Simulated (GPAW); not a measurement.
# CdTe: what the settings do to the optical spectrum

Aim: to see which settings the spectrum of CdTe depends on, and what each costs. The cell comes from an older database entry, whose edges can differ from later determinations, mostly by under a per cent.

Main program and level: GPAW 26.7.0; DFT, LDA, plane-wave PAW (GPAW data sets), scalar-relativistic, RPA, optical limit.

The database entry behind the starting cell differs from later determinations by our own check (an axis about 1.1 % short against later determinations), so it need not match the best structure at ambient conditions.

## Step 1: The structure

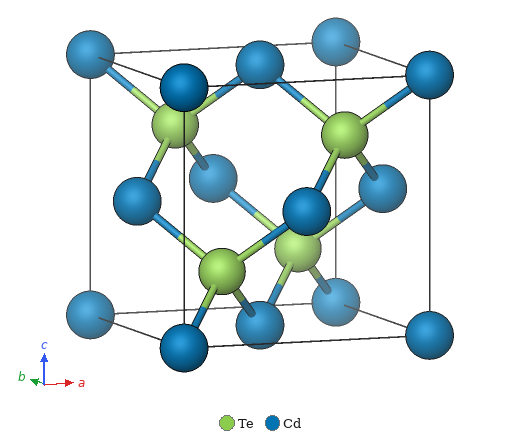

Start, viewed slightly off an axis; tellurium green, cadmium blue. This picture shows the conventional cell, with its axes. Bonds to atoms that aren't drawn are left out. Some periodic images of atoms are drawn too.

## Step 2: Ground state

First the ground state: is it a metal or has it a gap?

This step: DFT, LDA, plane-wave PAW (GPAW data sets), scalar-relativistic, ground state (GPAW 26.7.0).

Contents of gs.py:

```python
from ase import Atoms
from ase.dft.bandgap import bandgap
from gpaw import GPAW, PW, FermiDirac

atoms = Atoms(['Te', 'Cd'],
              cell=[[0.000000000000, 3.205000000000, 3.205000000000],
                    [3.205000000000, 0.000000000000, 3.205000000000],
                    [3.205000000000, 3.205000000000, 0.000000000000]],
              scaled_positions=[[0.750000000000, 0.750000000000, 0.750000000000],
                                [0.000000000000, 0.000000000000, 0.000000000000]],
              pbc=[True, True, True])
atoms.calc = GPAW(mode=PW(500), xc='LDA', kpts={'size': (6, 6, 6), 'gamma': True},
                  occupations=FermiDirac(0.05), maxiter=150, txt='gs.txt')
print('energy (eV)', atoms.get_potential_energy())
print('Fermi level (eV)', atoms.calc.get_fermi_level())
print('valence electrons', atoms.calc.get_number_of_electrons())
print('gap (eV)', bandgap(atoms.calc, output=None)[0])
print('direct gap (eV)', bandgap(atoms.calc, direct=True, output=None)[0])
atoms.calc.write('gs.gpw')
```

Command:

```
$ OMP_NUM_THREADS=1 python gs.py
```

Numbers of over 12 decimals in the logs are rounded to 6 here.

What it wrote:

```text
__  _  _
 | _ |_)|_||  |
 |__||  | ||/\| - 26.7.0

Versions:
  Python: 3.12.14
  ASE:    3.29.0
  Numpy:  2.5.5
  Scipy:  1.18.1
  Libxc:  7.0.0

Input parameters:
  mode=PW(ecut=500.0),
  kpts=MonkhorstPack(size=(6, 6, 6), gamma=True),
  maxiter=150,
  occupations=Occupations(name='fermi-dirac', width=0.05, fixmagmom=False),
  xc=XC(name='LDA')

Diagonalizing LCAO Hamiltonian
Converting LCAO to pw mode

[...]
|          1 |        -4.574 |     2.000 |
|          2 |        -4.574 |     2.000 |
[...]
|         11 |         8.267 |     0.000 |
|         12 |         8.267 |     0.000 |

Gap: 0.610 eV
Transition (v -> c):
  (s=0, k=0, n=8, [0.00, 0.00, 0.00]) -> (s=0, k=0, n=9, [0.00, 0.00, 0.00])
No difference between direct/indirect transitions

--- standard output ---
energy (eV) -6.327577
Fermi level (eV) 4.109427
valence electrons 18.0
gap (eV) 0.609546
direct gap (eV) 0.609546
[key lines of the parts left out:]
Converged in 8 steps
Free energy:      -6.327590
dipole moment: (-16.656907, -16.656907, -16.656907)  # |e|*Ang
```

Wall time 6.8 s (1 thread of Arm Neoverse V1, shared host); peak memory 0.13 GiB.

This step gave:

- energy: -6.328 eV
- Fermi energy: 4.109 eV
- gap on the k-mesh: 0.6095 eV
- direct gap on the mesh: 0.6095 eV
- electrons: 18

There is a gap, 0.61 eV on this mesh (points off the mesh can give less), so no carriers' term is needed.

## Step 3: Bands for the response

At the fixed density, many empty bands are solved on the mesh of the response, since the spectrum sums over them.

This step: DFT, LDA, plane-wave PAW (GPAW data sets), scalar-relativistic, bands at fixed density (GPAW 26.7.0).

Contents of nscf.py:

```python
from ase.dft.bandgap import bandgap
from gpaw import GPAW, FermiDirac

calc = GPAW('gs.gpw').fixed_density(kpts={'size': (9, 9, 9), 'gamma': True}, nbands=64, convergence={'bands': 58},
                                    occupations=FermiDirac(0.001), txt='nscf.txt')
print('gap (eV)', bandgap(calc, output=None)[0])
print('direct gap (eV)', bandgap(calc, direct=True, output=None)[0])
print('top band over the Fermi level (eV)', min(calc.get_eigenvalues(kpt=k)[57] for k in range(len(calc.get_ibz_k_points()))) - calc.get_fermi_level())
calc.write('full.gpw', mode='all')
```

Command:

```
$ OMP_NUM_THREADS=1 python nscf.py
```

What it wrote:

```text
Diagonalizing LCAO Hamiltonian
Converting LCAO to pw mode
convergence criteria:
- Maximum integral of absolute [eigenst]ate change: 4e-08 eV^2 / valence electron
maximum number of iterations: 150

SCF iterations
|iter     |      energy | eigst |  dens |
|iter:   1||             | +3.97 |       |
|iter:   2||             | +2.72 |       |
|iter:   3||             | +1.62 |       |
[...]
|iter:  13||             | -6.78 |       |
|iter:  14||             | -7.14 |       |
|iter:  15||             | -7.48c|       |
SCF steps: 15
  __  _  _
 | _ |_)|_||  |
 |__||  | ||/\| - 26.7.0

Versions:
  Python: 3.12.14
  ASE:    3.29.0
  Numpy:  2.5.5
  Scipy:  1.18.1
  Libxc:  7.0.0

Input parameters:
  mode=PW(ecut=500.0),
  convergence={'bands': 58},
  gpts=array([24, 24, 24]),
  kpts=MonkhorstPack(size=(9, 9, 9), gamma=True),
  maxiter=150,
  nbands=64,
  occupations=Occupations(name='fermi-dirac', width=0.001, fixmagmom=False),
  parallel={},
  xc=XC(name='LDA')

--- standard output ---
gap (eV) 0.609546
direct gap (eV) 0.609546
top band over the Fermi level (eV) 37.928783
```

It took 1.8 min on 1 thread; peak memory 0.21 GiB.

## Step 4: Dielectric function, RPA

Transitions between filled and empty bands, summed over the zone, give the optical response, so mesh, band count and broadening shape it.

The induced potential is part of this response.

This step: DFT, LDA, plane-wave PAW (GPAW data sets), scalar-relativistic, RPA, optical limit (GPAW 26.7.0).

Contents of df.py:

```python
from gpaw.response.df import DielectricFunction

df = DielectricFunction('full.gpw', frequencies={'type': 'nonlinear', 'domega0': 0.03, 'omega2': 8},
                        ecut=50,
                        eta=0.15,
                        nbands=58,
                        txt='df.txt')
for direction in ['x']:
    df.get_dielectric_function(xc='RPA', direction=direction, filename=f'df_{direction}.csv')
```

Command:

```
$ OMP_NUM_THREADS=1 python df.py
```

What it wrote:

```text
Using integrator: PointIntegrator
NonLinearFrequencyDescriptor(from 0.000 to 54.352 eV, 476 points)
Nonperiodic BCs:  [False False False]
Using integrator: PointIntegrator
NonLinearFrequencyDescriptor(from 0.000 to 54.352 eV, 476 points)
Nonperiodic BCs:  [False False False]

Calculating chi0 body with:
    Ground state adapter containing:
    Number of spins: 1
    Number of kpoints: 729
    Number of irreducible kpoints: 35
    Number of completely occupied states: 9
    Number of partially occupied states: 9

    Linear response parametrization:
    q_c: [0.0, 0.0, 0.0]
[...]
Calculating chi0 optical extensions with:
    Ground state adapter containing:
    Number of spins: 1
    Number of kpoints: 729
    Number of irreducible kpoints: 35
    Number of completely occupied states: 9
    Number of partially occupied states: 9

    Linear response parametrization:
    Number of frequency points: 476
    Planewave cutoff: 50.0
    Number of bands: 58
    Number of planewaves: 59
    Broadening (eta): 0.15
Integrating chi0 head and wings.

Symmetries of q_c:
    Direct symmetries (Uq -> q): 24
    Indirect symmetries (TUq -> q): 24
In total 48 allowed symmetries.

35 groups of equivalent kpoints. 95.198903% reduction.

Integral kind: spectral function wings
```

Elapsed: 13 s, on 1 thread; peak memory 0.3 GiB.

This step gave:

```
electronic dielectric constant ε∞, mean over x, y and z (by symmetry where fewer were run) : 11.17
```

The Im ε, E ∥ x has structure finer than the step of the table below, so its rows give means over 1 eV, whole bins alone (the curve runs from 0 to 14.0 eV). Peaks (eV: height): 0.6: 6.02, 1.6: 4.49, 2.5: 7.00, 3.3: 8.04, 4.3: 12.7, 5.1: 9.10.

Sum at mesh points, not converged in k; values under the direct gap are tails of Lorentzian lines. Im ε, E ∥ x against photon energy; means over each step:

```
photon energy (eV)  Im ε, E ∥ x
                 1         2.57
                 2         4.53
                 3         6.77
                 4         8.54
                 5         8.35
                 6         5.44
                 7         3.86
                 8         2.27
                 9         1.46
                10         1.10
                11        0.935
                12        0.729
                13        0.700
```

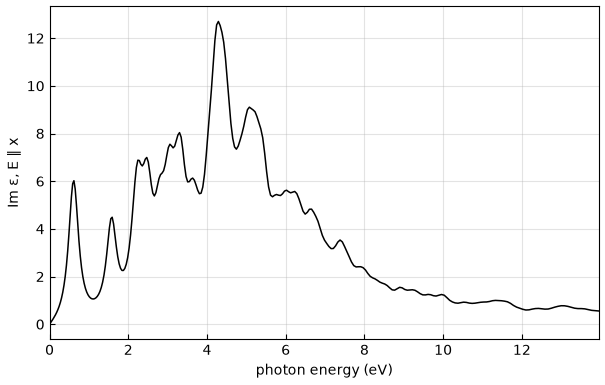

Im ε, E ∥ x, plotted against photon energy.

## Step 5: Scissors of 0.4 eV

The gap is opened by hand; the transitions move up and the static response falls.

Edit df.py of step 4 so:

```diff
@@ -6,2 +6,3 @@
                         nbands=58,
+                        eshift=0.4,
                         txt='df.txt')
```

Command:

```
$ OMP_NUM_THREADS=1 python df.py
```

What it wrote:

```text
Using integrator: PointIntegrator
NonLinearFrequencyDescriptor(from 0.000 to 54.352 eV, 476 points)
Nonperiodic BCs:  [False False False]
Using integrator: PointIntegrator
NonLinearFrequencyDescriptor(from 0.000 to 54.352 eV, 476 points)
Nonperiodic BCs:  [False False False]

Calculating chi0 body with:
    Ground state adapter containing:
    Number of spins: 1
    Number of kpoints: 729
    Number of irreducible kpoints: 35
    Number of completely occupied states: 9
    Number of partially occupied states: 9

    Linear response parametrization:
    q_c: [0.0, 0.0, 0.0]
[...]
Calculating chi0 optical extensions with:
    Ground state adapter containing:
    Number of spins: 1
    Number of kpoints: 729
    Number of irreducible kpoints: 35
    Number of completely occupied states: 9
    Number of partially occupied states: 9

    Linear response parametrization:
    Number of frequency points: 476
    Planewave cutoff: 50.0
    Number of bands: 58
    Number of planewaves: 59
    Broadening (eta): 0.15
Integrating chi0 head and wings.

Symmetries of q_c:
    Direct symmetries (Uq -> q): 24
    Indirect symmetries (TUq -> q): 24
In total 48 allowed symmetries.

35 groups of equivalent kpoints. 95.198903% reduction.

Integral kind: spectral function wings
```

It took 13 s on 1 thread; peak memory 0.3 GiB.

Numbers from this step:

| Item | Value |
| --- | --- |
| electronic dielectric constant ε∞, mean over x, y and z (by symmetry where fewer were run) | 9.385 |

The Im ε has structure finer than the step of the table below, so its rows give means over 1 eV, whole bins alone (the curve runs from 0 to 14.0 eV). Peaks (eV: height): base run 0.6: 6.02, 1.6: 4.49, 2.5: 7.00, 3.3: 8.04, 4.3: 12.7, 5.1: 9.10; scissors of 0.4 eV 1.0: 6.18, 2.0: 4.55, 2.9: 7.03, 3.7: 8.06, 4.7: 12.7, 5.5: 9.13.

The runs together. Im ε against photon energy; means over each step:

```csv
photon energy (eV),base run,scissors of 0.4 eV
1,2.57,2.54
2,4.53,2.69
3,6.77,6.45
4,8.54,6.83
5,8.35,9.73
6,5.44,6.71
7,3.86,4.65
8,2.27,2.87
9,1.46,1.67
10,1.10,1.29
11,0.935,0.927
12,0.729,0.873
13,0.700,0.680
```

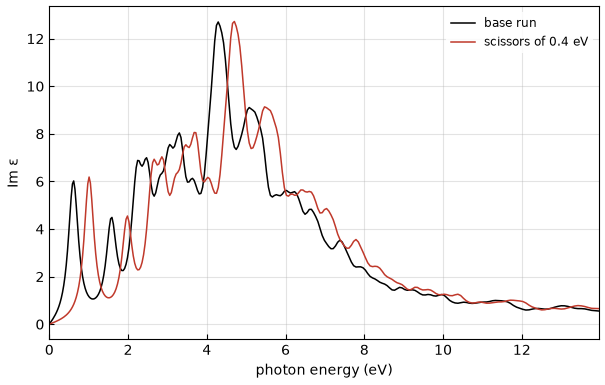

Im ε, plotted against photon energy.

ε∞ goes from 11.2 to 9.39, at about the same cost with the bands' step included (this step alone took 13 s, against 13 s).

## Step 6: Scissors of 0.8 eV

A scissors shift moves all empty bands up rigidly, as a cheap stand-in for the quasiparticle correction.

Edit df.py of step 5 so:

```diff
@@ -6,3 +6,3 @@
                         nbands=58,
-                        eshift=0.4,
+                        eshift=0.8,
                         txt='df.txt')
```

Command:

```
$ OMP_NUM_THREADS=1 python df.py
```

What it wrote:

```text
Using integrator: PointIntegrator
NonLinearFrequencyDescriptor(from 0.000 to 54.352 eV, 476 points)
Nonperiodic BCs:  [False False False]
Using integrator: PointIntegrator
NonLinearFrequencyDescriptor(from 0.000 to 54.352 eV, 476 points)
Nonperiodic BCs:  [False False False]

Calculating chi0 body with:
    Ground state adapter containing:
    Number of spins: 1
    Number of kpoints: 729
    Number of irreducible kpoints: 35
    Number of completely occupied states: 9
    Number of partially occupied states: 9

    Linear response parametrization:
    q_c: [0.0, 0.0, 0.0]
[...]
Calculating chi0 optical extensions with:
    Ground state adapter containing:
    Number of spins: 1
    Number of kpoints: 729
    Number of irreducible kpoints: 35
    Number of completely occupied states: 9
    Number of partially occupied states: 9

    Linear response parametrization:
    Number of frequency points: 476
    Planewave cutoff: 50.0
    Number of bands: 58
    Number of planewaves: 59
    Broadening (eta): 0.15
Integrating chi0 head and wings.

Symmetries of q_c:
    Direct symmetries (Uq -> q): 24
    Indirect symmetries (TUq -> q): 24
In total 48 allowed symmetries.

35 groups of equivalent kpoints. 95.198903% reduction.

Integral kind: spectral function wings
```

Wall time 13 s (1 thread); peak memory 0.3 GiB.

Read-outs, printed or worked out from the files:

- electronic dielectric constant ε∞, mean over x, y and z (by symmetry where fewer were run): 8.319
- main peak of Im epsilon, first axis: 5.089 eV

The Im ε has structure finer than the step of the table below, so its rows give means over 1 eV, whole bins alone (the curve runs from 0 to 14.0 eV). Peaks (eV: height): base run 0.6: 6.02, 1.6: 4.49, 2.5: 7.00, 3.3: 8.04, 4.3: 12.7, 5.1: 9.10; scissors of 0.8 eV 1.4: 6.17, 2.4: 4.52, 3.3: 7.05, 4.1: 8.07, 5.1: 12.8, 5.9: 9.17.

The runs together. Im ε against photon energy; means over each step:

| photon energy (eV) | base run | scissors of 0.8 eV |
| --- | --- | --- |
| 1 | 2.57 | 1.87 |
| 2 | 4.53 | 2.40 |
| 3 | 6.77 | 4.95 |
| 4 | 8.54 | 6.85 |
| 5 | 8.35 | 9.14 |
| 6 | 5.44 | 7.80 |
| 7 | 3.86 | 5.29 |
| 8 | 2.27 | 3.53 |
| 9 | 1.46 | 2.04 |
| 10 | 1.10 | 1.41 |
| 11 | 0.935 | 1.06 |
| 12 | 0.729 | 0.959 |
| 13 | 0.700 | 0.679 |

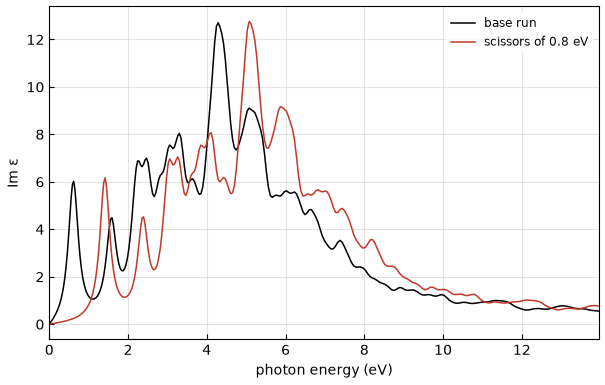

Im ε against photon energy.

ε∞ goes from 11.2 to 8.32, at about the same cost with the bands' step included (this step alone took 13 s, against 13 s).

## Step 7: Scissors of 1.2 eV

Edit df.py of step 6 so:

```diff
@@ -6,3 +6,3 @@
                         nbands=58,
-                        eshift=0.8,
+                        eshift=1.2,
                         txt='df.txt')
```

Command:

```
$ OMP_NUM_THREADS=1 python df.py
```

What it wrote:

```text
Using integrator: PointIntegrator
NonLinearFrequencyDescriptor(from 0.000 to 54.352 eV, 476 points)
Nonperiodic BCs:  [False False False]
Using integrator: PointIntegrator
NonLinearFrequencyDescriptor(from 0.000 to 54.352 eV, 476 points)
Nonperiodic BCs:  [False False False]

Calculating chi0 body with:
    Ground state adapter containing:
    Number of spins: 1
    Number of kpoints: 729
    Number of irreducible kpoints: 35
    Number of completely occupied states: 9
    Number of partially occupied states: 9

    Linear response parametrization:
    q_c: [0.0, 0.0, 0.0]
[...]
Calculating chi0 optical extensions with:
    Ground state adapter containing:
    Number of spins: 1
    Number of kpoints: 729
    Number of irreducible kpoints: 35
    Number of completely occupied states: 9
    Number of partially occupied states: 9

    Linear response parametrization:
    Number of frequency points: 476
    Planewave cutoff: 50.0
    Number of bands: 58
    Number of planewaves: 59
    Broadening (eta): 0.15
Integrating chi0 head and wings.

Symmetries of q_c:
    Direct symmetries (Uq -> q): 24
    Indirect symmetries (TUq -> q): 24
In total 48 allowed symmetries.

35 groups of equivalent kpoints. 95.198903% reduction.

Integral kind: spectral function wings
```

Elapsed: 13 s, on 1 thread; peak memory 0.3 GiB.

This step gave:

- electronic dielectric constant ε∞, mean over x, y and z (by symmetry where fewer were run): 7.569
- main peak of Im epsilon, first axis: 5.487 eV

The Im ε has structure finer than the step of the table below, so its rows give means over 1 eV, whole bins alone (the curve runs from 0 to 14.0 eV). Peaks (eV: height): base run 0.6: 6.02, 1.6: 4.49, 2.5: 7.00, 3.3: 8.04, 4.3: 12.7, 5.1: 9.10; scissors of 1.2 eV 1.8: 6.18, 2.8: 4.60, 3.7: 7.02, 4.5: 8.09, 5.5: 12.8, 6.3: 9.19.

The runs together. Table of Im ε by photon energy; means over each step:

| photon energy (eV) | base run | scissors of 1.2 eV |
| --- | --- | --- |
| 1 | 2.57 | 0.382 |
| 2 | 4.53 | 2.67 |
| 3 | 6.77 | 3.71 |
| 4 | 8.54 | 6.78 |
| 5 | 8.35 | 7.64 |
| 6 | 5.44 | 9.25 |
| 7 | 3.86 | 6.08 |
| 8 | 2.27 | 4.24 |
| 9 | 1.46 | 2.66 |
| 10 | 1.10 | 1.59 |
| 11 | 0.935 | 1.22 |
| 12 | 0.729 | 0.938 |
| 13 | 0.700 | 0.816 |

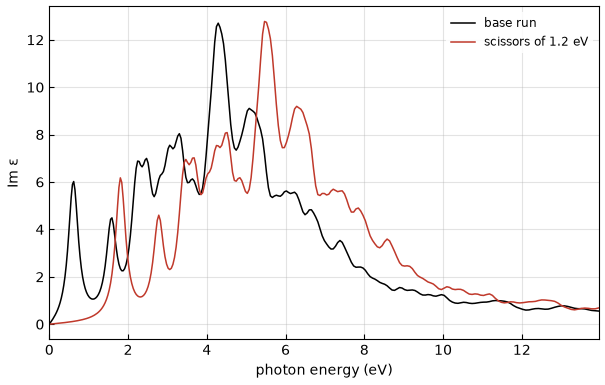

Im ε against photon energy.

ε∞ goes from 11.2 to 7.57, at about the same cost with the bands' step included (this step alone took 13 s, against 13 s).

## Step 8: Scissors of 1.6 eV

Edit df.py of step 7 so:

```diff
@@ -6,3 +6,3 @@
                         nbands=58,
-                        eshift=1.2,
+                        eshift=1.6,
                         txt='df.txt')
```

Command:

```
$ OMP_NUM_THREADS=1 python df.py
```

What it wrote:

```text
Using integrator: PointIntegrator
NonLinearFrequencyDescriptor(from 0.000 to 54.352 eV, 476 points)
Nonperiodic BCs:  [False False False]
Using integrator: PointIntegrator
NonLinearFrequencyDescriptor(from 0.000 to 54.352 eV, 476 points)
Nonperiodic BCs:  [False False False]

Calculating chi0 body with:
    Ground state adapter containing:
    Number of spins: 1
    Number of kpoints: 729
    Number of irreducible kpoints: 35
    Number of completely occupied states: 9
    Number of partially occupied states: 9

    Linear response parametrization:
    q_c: [0.0, 0.0, 0.0]
[...]
Calculating chi0 optical extensions with:
    Ground state adapter containing:
    Number of spins: 1
    Number of kpoints: 729
    Number of irreducible kpoints: 35
    Number of completely occupied states: 9
    Number of partially occupied states: 9

    Linear response parametrization:
    Number of frequency points: 476
    Planewave cutoff: 50.0
    Number of bands: 58
    Number of planewaves: 59
    Broadening (eta): 0.15
Integrating chi0 head and wings.

Symmetries of q_c:
    Direct symmetries (Uq -> q): 24
    Indirect symmetries (TUq -> q): 24
In total 48 allowed symmetries.

35 groups of equivalent kpoints. 95.198903% reduction.

Integral kind: spectral function wings
```

It took 13 s on 1 thread; peak memory 0.3 GiB.

Read-outs, printed or worked out from the files:

| Property | Result |
| --- | --- |
| electronic dielectric constant ε∞, mean over x, y and z (by symmetry where fewer were run) | 6.999 |
| main peak of Im epsilon, first axis | 5.888 eV |

(Part 1 of 2 ends here.)

[Machine, clock and banner lines and Python warnings are left out of the logs.]

[Logs are printed without paths, hosts, clocks, repeated set-up lines and the standing remarks that a program may print on its own settings, such as how far it seeks lower states.]

[Hosts, paths, dates, database ids (printed as entryN), source tags and the programs' standing remarks are cut or masked in the printed files.]
